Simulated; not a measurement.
# BrNO: a trial structure relaxed, part 2 of 3

Where does BrNO go from the start given, structure listed in a database for this formula (P2_1/c, No. 14)?

DFT PBEsol, scalar-relativistic, plane waves, PAW. Earlier steps stand in the parts before.

### Step 3. A loose first relaxation

input.yaml: that of step 2 with these lines changed.

```diff
@@ -31 +31,6 @@
   eigenvalues: true
+relax:
+  adjacent_minimum: "off"
+  f_tol: 0.04
+  max_steps: 70
+  cell: { stress_tol: 0.4 }
```

Launch:

```bash
$ dft run input.yaml --threads 1 --pin off --max-ram 2560MiB --backend cpu --events-out ev --progress --plain --runs-dir out
```

Output:

```text
Warning: RAYON_NUM_THREADS=1 ignored (pool sized by the plan → 1); use --threads N
Engine: dft, aarch64-unknown-linux-gnu
Pseudopotentials: kind: paw
Pseudopotential: Br, paw, valence charge 7, recommended cutoff 420 eV (normal), Br.paw
Pseudopotential: N, paw, valence charge 5, recommended cutoff 420 eV (normal), N.paw
Pseudopotential: O, paw, valence charge 6, recommended cutoff 420 eV (normal), O.paw
Functional definition: PBEsol
  exchange = pbesol_x
  correlation = pbesol_c
Crystal: 12 atoms, lattice volume = 266.393 Å³
Basis set: ecut = 420 eV, 5195 PW (Γ), exchange–correlation on 90×90×108 points (8 copies of the dense FFT grid, shifted against one another)
Bands: 48, of which v1, the nominal top of the filled ones, is band 36 counted from 1 (35 counted from 0)
Symmetry: 4 space group operations
Space group: P21/c (ITA 14), of the structure as read, at distance tolerance 6.4e-5 Å
k-points: 30 of 64
Non-local potential: Br, projectors of the file, l = 0: 2, l = 1: 2, l = 2: 2
Non-local potential: N, projectors of the file, l = 0: 2, l = 1: 2, l = 2: 1
Non-local potential: O, projectors of the file, l = 0: 2, l = 1: 2, l = 2: 1
PAW form: soft (Blöchl's): semilocal exchange-correlation on the pseudo side does not see the compensation charge
PAW frozen core: Br, regenerated for the run's functional, and the local potential with it (the file was generated under x = pbe(κ = 0.804, μ = 0.2195149727645171), c = pbe(β = 0.06672455060314922))
PAW frozen core: N, regenerated for the run's functional, and the local potential with it (the file was generated under x = pbe(κ = 0.804, μ = 0.2195149727645171), c = pbe(β = 0.06672455060314922))
PAW frozen core: O, regenerated for the run's functional, and the local potential with it (the file was generated under x = pbe(κ = 0.804, μ = 0.2195149727645171), c = pbe(β = 0.06672455060314922))
PAW one-centre angular grid: Br, 110 points (default); XC on 64 Gauss nodes
PAW one-centre angular grid: N, 110 points (default); XC on 64 Gauss nodes
PAW one-centre angular grid: O, 110 points (default); XC on 64 Gauss nodes
Initial density: superposition of atomic densities (neutral atoms: chi_scale 0, normalization atom), corrected by the library's trained network
Initial wavefunctions: pseudopotential atomic-orbital guess
Functional: x = pbesol(κ = 0.804, μ = 0.12345679012345678), c = pbesol(β = 0.046)
SCF iter   1: F=—  HF=-14692.728375 eV  |F-HF|=—  |Δ(HF+E_count)|=         —  Δρ=2.28e-2  dr2=2.07e0  ethr=1.77e-3  ⟨swp⟩=9.2  Hψ=6979  notcnv=0
preconditioner: auto → Resta (q_TF=auto, 2.194 Å⁻¹)  ε∞=4.2  [insulator: Δε(μ)=1.830 eV  Ē_g=10.182 eV  σ=0.100 eV  W_gap=1.00  n_scr=44 (ndim 8)  ℏωp=18.2 eV  f_vac=0.091  D(μ)=0.00/eV (n_scr^D=0)  ε∞_Penn≈4.2]
SCF iter   2: F=—  HF=-14692.490697 eV  |F-HF|=—  |Δ(HF+E_count)|=   2.38e-1  Δρ=1.66e-2  dr2=8.05e-1  ethr=1.77e-3  ⟨swp⟩=2.5  Hψ=2604  notcnv=0  defer=120
SCF iter   3: F=—  HF=-14692.377710 eV  |F-HF|=—  |Δ(HF+E_count)|=   1.13e-1  Δρ=2.94e-3  dr2=2.89e-2  ethr=1.12e-3  ⟨swp⟩=3.0  Hψ=2548  notcnv=0  defer=120
SCF iter   4: F=—  HF=-14692.377776 eV  |F-HF|=—  |Δ(HF+E_count)|=   6.55e-5  Δρ=1.67e-3  dr2=5.69e-3  ethr=4.01e-5  ⟨swp⟩=2.0  Hψ=2416  notcnv=0  defer=120
SCF iter   5: F=—  HF=-14692.378097 eV  |F-HF|=—  |Δ(HF+E_count)|=   3.21e-4  Δρ=4.92e-4  dr2=7.08e-4  ethr=7.90e-6  ⟨swp⟩=2.0  Hψ=2393  notcnv=0  defer=120
SCF iter   6: F=—  HF=-14692.378362 eV  |F-HF|=—  |Δ(HF+E_count)|=   2.65e-4  Δρ=3.20e-4  dr2=4.78e-4  ethr=9.83e-7  ⟨swp⟩=3.0  Hψ=2536  notcnv=0  defer=120
SCF iter   7: F=—  HF=-14692.378333 eV  |F-HF|=—  |Δ(HF+E_count)|=   2.93e-5  Δρ=9.99e-5  dr2=5.34e-5  ethr=6.64e-7  ⟨swp⟩=1.0  Hψ=1320  notcnv=0  defer=120
SCF iter   8: F=—  HF=-14692.378238 eV  |F-HF|=—  |Δ(HF+E_count)|=   9.49e-5  Δρ=1.81e-5  dr2=1.50e-6  ethr=7.41e-8  ⟨swp⟩=2.0  Hψ=1966  notcnv=0  defer=120
SCF iter   9: F=-14692.378239 eV  HF=-14692.378239 eV  |F-HF|=3.98e-8  |Δ(HF+E_count)|=   8.95e-7  Δρ=3.38e-6  dr2=4.97e-8  ethr=1.39e-10  ⟨swp⟩=12.3  Hψ=7902  notcnv=0
SCF 1 converged in 9 iterations: F = -14692.378239 eV  dr2 = 4.97e-8
relax step   1: F+E_penalty+E_count = -14692.37823859 eV  Δ(F+E_penalty+E_count) = +0.000e0 eV  max|allowed force component| = 1.716e0 eV/Å  Δτ_max = 0.0000 Å  P = -1.981 GPa  Ω = 266.393 Å³  (9 SCF iters, dr2 threshold 1.00e-7 eV, accepted)
Crystal: 12 atoms, lattice volume = 276.933 Å³
Basis set: ecut = 420 eV, 5423 PW (Γ), exchange–correlation on 90×90×108 points (8 copies of the dense FFT grid, shifted against one another)
Initial density: handed on by an earlier stage of this run
Initial wavefunctions: those handed on with the density
iter 1 solved again at ethr=9.48e-4 eV; its pass at ethr=3.10e-3 eV (dr2=6.83e-1 eV) is discarded
SCF iter   1: F=—  HF=-14692.567378 eV  |F-HF|=—  |Δ(HF+E_count)|=         —  Δρ=2.26e-2  dr2=6.86e-1  ethr=9.48e-4  ⟨swp⟩=1.0  Hψ=7853  notcnv=0
preconditioner: auto → Resta (q_TF=auto, 2.180 Å⁻¹)  ε∞=4.0  [insulator: Δε(μ)=1.243 eV  Ē_g=10.231 eV  σ=0.100 eV  W_gap=1.00  n_scr=48 (ndim 8)  ℏωp=17.9 eV  f_vac=0.133  D(μ)=0.00/eV (n_scr^D=0)  ε∞_Penn≈4.0]
SCF iter   2: F=—  HF=-14692.491916 eV  |F-HF|=—  |Δ(HF+E_count)|=   7.55e-2  Δρ=1.18e-2  dr2=2.47e-1  ethr=9.48e-4  ⟨swp⟩=3.0  Hψ=2640  notcnv=0
SCF iter   3: F=—  HF=-14692.463286 eV  |F-HF|=—  |Δ(HF+E_count)|=   2.86e-2  Δρ=6.69e-3  dr2=3.92e-2  ethr=3.42e-4  ⟨swp⟩=1.6  Hψ=1724  notcnv=0  defer=2
SCF iter   4: F=—  HF=-14692.464562 eV  |F-HF|=—  |Δ(HF+E_count)|=   1.28e-3  Δρ=3.02e-3  dr2=1.60e-2  ethr=5.45e-5  ⟨swp⟩=2.0  Hψ=2040  notcnv=0  defer=2
SCF iter   5: F=—  HF=-14692.462403 eV  |F-HF|=—  |Δ(HF+E_count)|=   2.16e-3  Δρ=5.85e-4  dr2=1.03e-3  ethr=2.22e-5  ⟨swp⟩=2.0  Hψ=1440  notcnv=0  defer=2
SCF iter   6: F=—  HF=-14692.462605 eV  |F-HF|=—  |Δ(HF+E_count)|=   2.02e-4  Δρ=1.75e-4  dr2=1.05e-4  ethr=1.44e-6  ⟨swp⟩=2.8  Hψ=2474  notcnv=0  defer=2
SCF iter   7: F=—  HF=-14692.462672 eV  |F-HF|=—  |Δ(HF+E_count)|=   6.76e-5  Δρ=5.57e-5  dr2=1.18e-5  ethr=1.46e-7  ⟨swp⟩=2.1  Hψ=2111  notcnv=0  defer=2
SCF iter   8: F=-14692.462676 eV  HF=-14692.462676 eV  |F-HF|=1.13e-7  |Δ(HF+E_count)|=   3.44e-6  Δρ=1.32e-5  dr2=6.24e-7  ethr=1.67e-9  ⟨swp⟩=10.0  Hψ=7308  notcnv=0
SCF 2 converged in 8 iterations: F = -14692.462676 eV  dr2 = 6.24e-7
relax step   2: F+E_penalty+E_count = -14692.46267601 eV  Δ(F+E_penalty+E_count) = -8.444e-2 eV  max|allowed force component| = 2.632e-1 eV/Å  Δτ_max = 0.1937 Å  P = +0.260 GPa  Ω = 276.933 Å³  energy of the carried Pulay correction = -2.275e-2 eV  (8 SCF iters, dr2 threshold 1.20e-6 eV, accepted)
Crystal: 12 atoms, lattice volume = 275.518 Å³
Basis set: ecut = 420 eV, 5387 PW (Γ), exchange–correlation on 90×90×108 points (8 copies of the dense FFT grid, shifted against one another)
iter 1 solved again at ethr=5.22e-5 eV; its pass at ethr=3.10e-3 eV (dr2=3.76e-2 eV) is discarded
SCF iter   1: F=—  HF=-14692.498378 eV  |F-HF|=—  |Δ(HF+E_count)|=         —  Δρ=5.74e-3  dr2=3.79e-2  ethr=5.22e-5  ⟨swp⟩=2.0  Hψ=6618  notcnv=0
preconditioner: auto → Resta (q_TF=auto, 2.181 Å⁻¹)  ε∞=4.1  [insulator: Δε(μ)=1.452 eV  Ē_g=10.229 eV  σ=0.100 eV  W_gap=1.00  n_scr=48 (ndim 8)  ℏωp=17.9 eV  f_vac=0.116  D(μ)=0.00/eV (n_scr^D=0)  ε∞_Penn≈4.1]
SCF iter   2: F=—  HF=-14692.492871 eV  |F-HF|=—  |Δ(HF+E_count)|=   5.51e-3  Δρ=3.13e-3  dr2=1.34e-2  ethr=5.22e-5  ⟨swp⟩=3.0  Hψ=2628  notcnv=0
SCF iter   3: F=—  HF=-14692.490959 eV  |F-HF|=—  |Δ(HF+E_count)|=   1.91e-3  Δρ=1.61e-3  dr2=2.99e-3  ethr=1.87e-5  ⟨swp⟩=2.2  Hψ=2233  notcnv=0
SCF iter   4: F=—  HF=-14692.490603 eV  |F-HF|=—  |Δ(HF+E_count)|=   3.56e-4  Δρ=7.13e-4  dr2=5.86e-4  ethr=4.16e-6  ⟨swp⟩=1.0  Hψ=1440  notcnv=0
SCF iter   5: F=—  HF=-14692.490434 eV  |F-HF|=—  |Δ(HF+E_count)|=   1.70e-4  Δρ=1.63e-4  dr2=5.73e-5  ethr=8.14e-7  ⟨swp⟩=1.0  Hψ=1440  notcnv=0
SCF iter   6: F=—  HF=-14692.490433 eV  |F-HF|=—  |Δ(HF+E_count)|=   6.30e-7  Δρ=2.79e-5  dr2=2.86e-6  ethr=7.96e-8  ⟨swp⟩=3.0  Hψ=2640  notcnv=0
SCF iter   7: F=-14692.490435 eV  HF=-14692.490435 eV  |F-HF|=2.34e-7  |Δ(HF+E_count)|=   2.47e-6  Δρ=1.39e-5  dr2=6.31e-7  ethr=1.67e-9  ⟨swp⟩=7.1  Hψ=6057  notcnv=0
SCF 3 converged in 7 iterations: F = -14692.490435 eV  dr2 = 6.31e-7
relax step   3: F+E_penalty+E_count = -14692.49043519 eV  Δ(F+E_penalty+E_count) = -2.776e-2 eV  max|allowed force component| = 2.593e-1 eV/Å  Δτ_max = 0.0284 Å  P = -0.006 GPa  Ω = 275.518 Å³  energy of the carried Pulay correction = -1.974e-2 eV  (7 SCF iters, dr2 threshold 1.20e-6 eV, accepted)
[... from here on, the SCF cycles and remarks between the steps are left out ...]
relax step   4: F+E_penalty+E_count = -14692.50464618 eV  Δ(F+E_penalty+E_count) = -1.421e-2 eV  max|allowed force component| = 2.351e-1 eV/Å  Δτ_max = 0.0240 Å  P = -0.169 GPa  Ω = 274.070 Å³  energy of the carried Pulay correction = -1.666e-2 eV  (7 SCF iters, dr2 threshold 1.20e-6 eV, accepted)
relax step   5: F+E_penalty+E_count = -14692.51920920 eV  Δ(F+E_penalty+E_count) = -1.456e-2 eV  max|allowed force component| = 4.563e-2 eV/Å  Δτ_max = 0.0623 Å  P = -0.023 GPa  Ω = 272.043 Å³  energy of the carried Pulay correction = -1.230e-2 eV  (7 SCF iters, dr2 threshold 1.20e-6 eV, accepted)
relax step   6: F+E_penalty+E_count = -14692.52488076 eV  Δ(F+E_penalty+E_count) = -5.672e-3 eV  max|allowed force component| = 4.167e-2 eV/Å  Δτ_max = 0.0391 Å  P = -0.100 GPa  Ω = 270.530 Å³  energy of the carried Pulay correction = -9.033e-3 eV  (8 SCF iters, dr2 threshold 1.30e-7 eV, accepted)
relax step   7: F+E_penalty+E_count = -14692.52794741 eV  Δ(F+E_penalty+E_count) = -3.067e-3 eV  max|allowed force component| = 3.106e-2 eV/Å  Δτ_max = 0.0277 Å  P = -0.064 GPa  Ω = 269.892 Å³  energy of the carried Pulay correction = -7.650e-3 eV  (8 SCF iters, dr2 threshold 1.09e-7 eV, accepted)
relax step   8: F+E_penalty+E_count = -14692.53081728 eV  Δ(F+E_penalty+E_count) = -2.870e-3 eV  max|allowed force component| = 3.152e-2 eV/Å  Δτ_max = 0.0489 Å  P = +0.018 GPa  Ω = 269.555 Å³  energy of the carried Pulay correction = -6.916e-3 eV  (9 SCF iters, accepted)
relax step   9: F+E_penalty+E_count = -14692.53208887 eV  Δ(F+E_penalty+E_count) = -1.272e-3 eV  max|allowed force component| = 1.489e-1 eV/Å  Δτ_max = 0.0622 Å  P = -0.090 GPa  Ω = 269.380 Å³  energy of the carried Pulay correction = -6.536e-3 eV  (9 SCF iters, accepted)
relax step  10: F+E_penalty+E_count = -14692.53128302 eV  Δ(F+E_penalty+E_count) = +8.058e-4 eV  max|allowed force component| = 1.329e-2 eV/Å  Δτ_max = 0.0143 Å  P = +0.055 GPa  Ω = 270.267 Å³  energy of the carried Pulay correction = -8.464e-3 eV  (7 SCF iters, dr2 threshold 1.20e-6 eV, accepted)
relax step  11: F+E_penalty+E_count = -14692.53114708 eV  Δ(F+E_penalty+E_count) = +1.359e-4 eV  max|allowed force component| = 4.433e-2 eV/Å  Δτ_max = 0.0486 Å  P = -0.068 GPa  Ω = 270.798 Å³  energy of the carried Pulay correction = -9.615e-3 eV  (9 SCF iters, accepted)
relax step  12: F+E_penalty+E_count = -14692.53143996 eV  Δ(F+E_penalty+E_count) = -2.929e-4 eV  max|allowed force component| = 2.293e-2 eV/Å  Δτ_max = 0.0224 Å  P = -0.058 GPa  Ω = 270.860 Å³  energy of the carried Pulay correction = -9.749e-3 eV  (8 SCF iters, dr2 threshold 1.23e-7 eV, accepted)
Initial wavefunctions: pseudopotential atomic-orbital guess (no wavefunctions were taken with the density)
iter 1 solved again at ethr=2.32e-7 eV; its pass at ethr=3.10e-3 eV (dr2=1.67e-4 eV) is discarded
SCF iter   1: F=—  HF=-14692.548616 eV  |F-HF|=—  |Δ(HF+E_count)|=         —  Δρ=3.02e-4  dr2=3.07e-5  ethr=2.32e-7  ⟨swp⟩=4.1  Hψ=10808  notcnv=0
preconditioner: auto → Resta (q_TF=auto, 2.188 Å⁻¹)  ε∞=4.1  [insulator: Δε(μ)=1.386 eV  Ē_g=10.232 eV  σ=0.100 eV  W_gap=1.00  n_scr=48 (ndim 8)  ℏωp=18.0 eV  f_vac=0.099  D(μ)=0.00/eV (n_scr^D=0)  ε∞_Penn≈4.1]
SCF iter   2: F=—  HF=-14692.549021 eV  |F-HF|=—  |Δ(HF+E_count)|=   4.05e-4  Δρ=1.51e-4  dr2=1.24e-5  ethr=4.27e-8  ⟨swp⟩=3.0  Hψ=2719  notcnv=0
SCF iter   3: F=—  HF=-14692.549146 eV  |F-HF|=—  |Δ(HF+E_count)|=   1.25e-4  Δρ=7.53e-5  dr2=5.51e-6  ethr=1.72e-8  ⟨swp⟩=2.0  Hψ=2520  notcnv=0
SCF iter   4: F=—  HF=-14692.549079 eV  |F-HF|=—  |Δ(HF+E_count)|=   6.70e-5  Δρ=7.25e-6  dr2=8.64e-8  ethr=7.65e-9  ⟨swp⟩=2.0  Hψ=2491  notcnv=0
SCF iter   5: F=—  HF=-14692.549079 eV  |F-HF|=—  |Δ(HF+E_count)|=   3.58e-8  Δρ=3.30e-6  dr2=2.11e-8  ethr=1.20e-10  ⟨swp⟩=2.0  Hψ=2388  notcnv=0
SCF iter   6: F=-14692.549079 eV  HF=-14692.549079 eV  |F-HF|=9.80e-10  |Δ(HF+E_count)|=   1.90e-9  Δρ=1.39e-6  dr2=3.92e-9  ethr=1.07e-11  ⟨swp⟩=7.1  Hψ=5418  notcnv=0
SCF 13 converged in 6 iterations: F = -14692.549079 eV  dr2 = 3.92e-9
relax step  13: F+E_penalty+E_count = -14692.54907873 eV  Δ(F+E_penalty+E_count) = -1.764e-2 eV  max|allowed force component| = 2.025e-2 eV/Å  Δτ_max = 0.0000 Å  P = +0.045 GPa  Ω = 270.860 Å³  stress off target by 1.47e-1 GPa  SCF on the basis re-selected at this cell (its energy is not comparable with the rows above)  (6 SCF iters)
basis re-selected at this cell: Δ(F+E_penalty+E_count) = -1.764e-2 eV, ΔP = +0.103 GPa vs the last step (what re-selecting the basis moved, of the pressure what is left beyond the Pulay correction that the steps carried, after the strain that the cell walked since its last selection, with what the two solves' SCF thresholds leave and, on support functions, any second-order correction that the steps lacked; it is no measure of the basis error at this ecutwfc). This SCF's stress stands 1.47e-1 GPa from its target on what of the cell is left free (relax.cell.stress_tol is 4.00e-1 GPa) and its largest allowed force component is 2.02e-2 eV/Å (relax.f_tol is 4.00e-2 eV/Å): within both
SCF converged after 6 iterations
Free energy (F): -14692.549079 eV
Harris-Foulkes:  -14692.549079 eV  (|F-HF|=9.80e-10)
Internal energy: -14692.549079 eV  (E = F + TS)
E sigma→0 (E₀):  -14692.549079 eV
Fermi energy:    1.287005 eV
--- Per-component energies (eV) ---
  E_band       = -566.811451
  E_kinetic    = 1706.454602
  E_local      = -4617.473542  (includes V_loc(G=0)·N_el)
  E_nonlocal   = 668.784270
  E_hartree    = 1498.381914
  E_xc         = -1550.416189
  E_vxc        = -1059.128627  (∫ρ·V_xc dr)
  E_paw        = -9906.845109  (= ΣΔE_a)
  E_vpaw       = -262.222984  (= ΣTr[D̂ρ^β])
  E_aug_tail   = 0.009809  (compensation charges beyond the density's cutoff)
  E_ewald      = -2492.067463
  E_core_change = 0.622628  (= ΣΔE_core)
  E_smearing   = -0.000000  (= −TS)
  E_closure    = -0.000000  (closes the sum)
  Σ components = -14692.549079   (vs F -14692.549079, Δ=0.00e0)
--- Forces (eV/Å), atoms counted from 1 ---
  atom   1  Br     0.00347437    -0.00529131    -0.00065265
  atom   2  Br    -0.00347437    -0.00529131     0.00065265
  atom   3  Br    -0.00347437     0.00529131     0.00065265
  atom   4  Br     0.00347437     0.00529131    -0.00065265
  atom   5  N      0.00110393     0.01362360     0.01167472
  atom   6  N     -0.00110393     0.01362360    -0.01167472
  atom   7  N     -0.00110393    -0.01362360    -0.01167472
  atom   8  N      0.00110393    -0.01362360     0.01167472
  atom   9  O      0.00169673    -0.02024901    -0.00712891
  atom  10  O     -0.00169673    -0.02024901     0.00712891
  atom  11  O     -0.00169673     0.02024901     0.00712891
  atom  12  O      0.00169673     0.02024901    -0.00712891
  max |Σ_I F_I| component: 8.67e-19 eV/Å
--- Stress (GPa, compression-positive) ---
       -0.121467       0.000000      -0.016298
        0.000000       0.146505       0.000000
       -0.016296       0.000000       0.110341
  P = ⅓ Tr σ = 0.0451 GPa (0.451 kbar)
--- Band table (eV; the first three rows and the last of 30) ---
  k-point 0: bands = ["-26.2264", "-26.2154", "-26.2090", "-26.2033", "-12.9761", "-12.9186", "-12.4287", "-12.4014", "-10.7214", "-10.6318", "-10.5429", "-10.5021", "-7.4839", "-7.4007", "-7.3096", "-7.2348", "-7.2124", "-7.1565", "-7.0667", "-7.0319", "-6.1177", "-6.0410", "-6.0198", "-5.9690", "-0.9434", "-0.9408", "-0.5399", "-0.4909", "-0.4546", "-0.4140", "-0.1013", "-0.0971", "-0.0447", "0.1006", "0.4618", "0.5898", "1.9763", "2.4271", "2.5052", "2.5746", "2.8380", "2.8420", "2.8559", "2.8957", "7.1793", "8.6393", "8.8807", "8.8916"]
  k-point 1: bands = ["-26.2248", "-26.2170", "-26.2081", "-26.2041", "-12.9695", "-12.9289", "-12.4261", "-12.4068", "-10.7148", "-10.6530", "-10.5290", "-10.4985", "-7.4623", "-7.4000", "-7.3115", "-7.2397", "-7.1947", "-7.1459", "-7.0610", "-7.0369", "-6.1141", "-6.0506", "-6.0277", "-5.9716", "-0.9567", "-0.9537", "-0.6876", "-0.6427", "-0.3569", "-0.2245", "-0.1448", "-0.1127", "-0.0330", "0.0518", "0.4961", "0.5720", "2.0419", "2.3365", "2.5845", "2.6364", "2.7922", "2.8460", "2.8460", "2.8728", "7.5030", "8.7996", "8.9164", "9.0567"]
  k-point 2: bands = ["-26.2209", "-26.2209", "-26.2061", "-26.2061", "-12.9510", "-12.9510", "-12.4179", "-12.4179", "-10.6904", "-10.6904", "-10.5058", "-10.5058", "-7.4187", "-7.4187", "-7.2890", "-7.2890", "-7.1475", "-7.1475", "-7.0487", "-7.0487", "-6.0950", "-6.0950", "-5.9958", "-5.9958", "-0.9693", "-0.9693", "-0.7430", "-0.7430", "-0.2500", "-0.2500", "-0.1387", "-0.1387", "0.0080", "0.0080", "0.5386", "0.5386", "2.1878", "2.1878", "2.6897", "2.6897", "2.7659", "2.7659", "2.8545", "2.8545", "8.3448", "8.3448", "9.1651", "9.1651"]
  k-point 29: bands = ["-26.2156", "-26.2156", "-26.2112", "-26.2112", "-12.9005", "-12.9005", "-12.5623", "-12.5623", "-10.6969", "-10.6969", "-10.3515", "-10.3515", "-7.2803", "-7.2803", "-7.2482", "-7.2482", "-7.1721", "-7.1721", "-7.1003", "-7.1003", "-6.1534", "-6.1534", "-6.1093", "-6.1093", "-0.6345", "-0.6345", "-0.5988", "-0.5988", "-0.3984", "-0.3984", "-0.3303", "-0.3303", "-0.0449", "-0.0449", "0.1639", "0.1639", "2.1878", "2.1878", "2.6682", "2.6682", "2.7210", "2.7210", "3.2125", "3.2125", "8.5563", "8.5563", "8.8166", "8.8166"]
--- Relaxed structure (12 steps of the walk, 12 accepted, 1 SCFs on fresh bases) ---
  F+E_penalty+E_count = -14692.54907873 eV   max|allowed force component| = 2.025e-2 eV/Å   (the final SCF, on the basis selected at the relaxed cell)
  cell:  # Å, volume = 270.8604 Å³
    - [6.268402622601392, -1.2239128829018224e-17, -0.055120136033705976]
    - [-1.1803221876561823e-17, 6.477114045000076, 2.532234798793955e-17]
    - [-4.409638567345811, 3.499954407654795e-17, 6.710023933661278]
  atoms:
    - { symbol: Br, position: [0.7874889386222991, 0.6321336722006926, 0.0511770395334379] }
    - { symbol: Br, position: [0.21251106137770104, 0.13213367220069266, 0.44882296046656217] }
    - { symbol: Br, position: [0.2125110613777011, 0.36786632779930734, 0.9488229604665622] }
    - { symbol: Br, position: [0.7874889386222991, 0.8678663277993076, 0.5511770395334378] }
    - { symbol: N, position: [0.7850199408676344, 0.1970119283319257, 0.3915364017777148] }
    - { symbol: N, position: [0.21498005913236568, 0.6970119283319259, 0.10846359822228518] }
    - { symbol: N, position: [0.21498005913236565, 0.8029880716680743, 0.6084635982222851] }
    - { symbol: N, position: [0.7850199408676344, 0.3029880716680743, 0.8915364017777148] }
    - { symbol: O, position: [0.7787509887345574, 0.3373256479050445, 0.47121711886694123] }
    - { symbol: O, position: [0.22124901126544264, 0.8373256479050445, 0.028782881133058675] }
    - { symbol: O, position: [0.2212490112654427, 0.6626743520949555, 0.5287828811330587] }
    - { symbol: O, position: [0.7787509887345576, 0.1626743520949557, 0.9712171188669416] }
```

Wall time 6 min (1 thread of Arm Neoverse V2, shared host); peak memory 0.63 GiB.

The steps of the relaxation:

```
step  energy from step 1 (eV/cell)  largest force component (eV/Å)  pressure (GPa)  volume (Å³)
   1                        0.0000                          1.7159           -1.98       266.39
   2                       -0.0844                          0.2632            0.26       276.93
   3                       -0.1122                          0.2593           -0.01       275.52
   4                       -0.1264                          0.2351           -0.17       274.07
   5                       -0.1410                          0.0456           -0.02       272.04
   6                       -0.1466                          0.0417           -0.10       270.53
   7                       -0.1497                          0.0311           -0.06       269.89
   8                       -0.1526                          0.0315            0.02       269.55
   9                       -0.1539                          0.1489           -0.09       269.38
  10                       -0.1530                          0.0133            0.05       270.27
  11                       -0.1529                          0.0443           -0.07       270.80
  12                       -0.1532                          0.0229           -0.06       270.86
  13                       -0.1708                          0.0202            0.05       270.86
```

Step 1 is the start. Step 13 repeats the geometry before it on a plane-wave basis chosen anew for that cell, so its energy need not be comparable with the rows above.

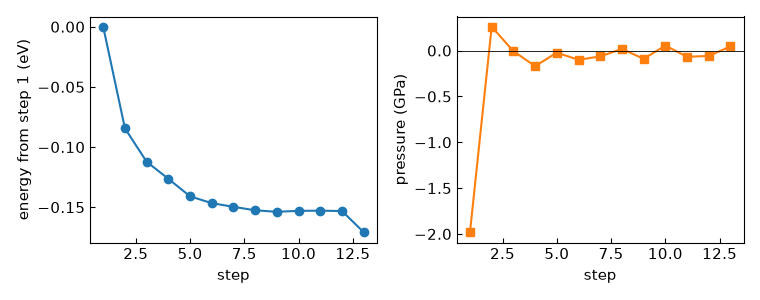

Energy and pressure along the relaxation.

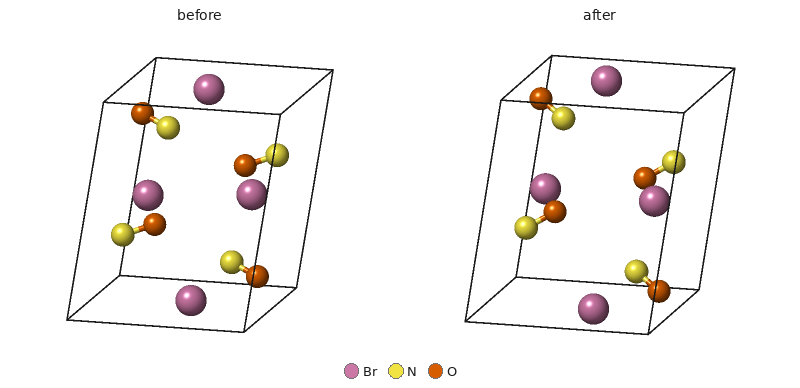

Before and after, at one scale.

|  | before | after | change |
| --- | --- | --- | --- |
| a (Å) | 6.493 | 6.269 | -3.5 % |
| b (Å) | 6.262 | 6.477 | +3.4 % |
| c (Å) | 7.954 | 8.029 | +0.9 % |
| β (°) | 124.54 | 123.82 | -0.6 % |
| volume (Å³/atom) | 22.20 | 22.57 | +1.7 % |
| shortest distance (Å) | 1.143 | 1.125 | -1.6 % |
| space group (0.01 Å) | P2_1/c | P2_1/c | same |

Forces and stress were held to the start's 4 operations: a distortion of lower symmetry was not tested.

(Continued in part 3 of 3.)
